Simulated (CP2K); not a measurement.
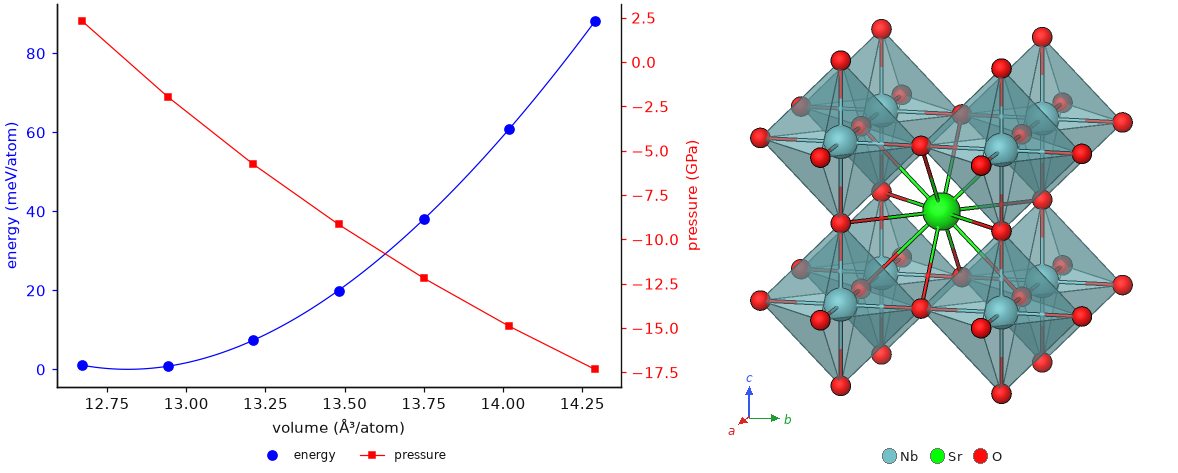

The picture above shows the energy and pressure against volume for SrNbO₃, space group Pm-3m (No. 221). The conventional cell is drawn beside the plot.

Cell as given: a = 4.070 Å, b = 4.070 Å, c = 4.070 Å, α = 90.00°, β = 90.00°, γ = 90.00°; 5 atoms.

How it was computed, with CP2K 2026.2: DFT in Gaussian orbitals with a plane-wave density, no spin polarisation; energies at scaled volumes of the given cell, shape and fractions fixed, counted from the fit's minimum, third-order Birch-Murnaghan fit. Level: LDA.

k mesh 7×7×7; occupations Fermi–Dirac; smearing width 0.05 eV; potentials GTH PADE with UZH TZVP basis; density cutoff 8163 eV; program settings ngrids 5, basis sets Nb TZVP-MOLOPT-PBE-GTH-q13, basis sets Sr TZVP-MOLOPT-PBE-GTH-q10, basis sets O TZVP-MOLOPT-PBE-GTH-q6, cutoff ry 600 Ry.

How stiff is the solid, and where is its volume at rest?

A third-order Birch–Murnaghan fit gives V0 = 12.81 Å³/atom, B0 = 203 GPa and B′ = 4.5.

How does the pressure vary with volume?

It falls from 2.30 GPa at volume 12.67 Å³/atom to −17.33 GPa at 14.29 Å³/atom, and changes sign near 12.82 Å³/atom.

The LDA equation of state behind this (5 atoms in its input) took 3.1 min of wall time on 3 threads of Arm Neoverse V2. The host was shared, so the time is rough.
